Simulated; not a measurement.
# Band structure of Sn

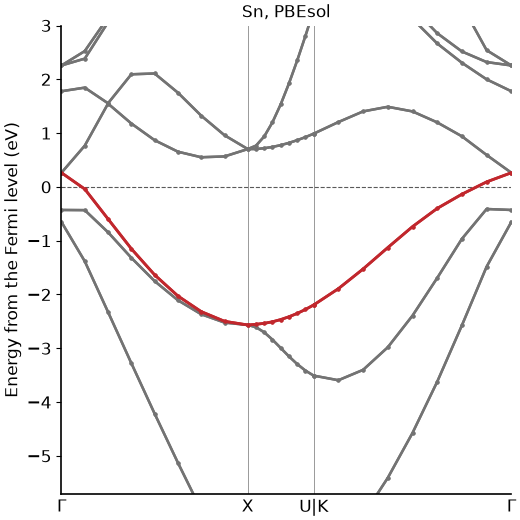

Sn, cubic, space group Fd3̄m (No. 227), a = 6.467 Å. The plot shows bands calculated with the PBEsol functional and spin–orbit coupling (a plane-wave cutoff of 420 eV and 12 × 12 × 12 k-points). Dots are the computed points. Zero is the Fermi level.

There is no gap: one band passes through the Fermi level on the path, each holding both spins. It runs from −2.57 eV at X to 0.26 eV at Γ.

Measured cost: 7.8 s on 4 threads of AMD EPYC 9B14 (Zen 4), shared host (SCF and bands, PBEsol, spin-orbit, Sn, 2 atoms, k-mesh 12×12×12, cutoff 420 eV).
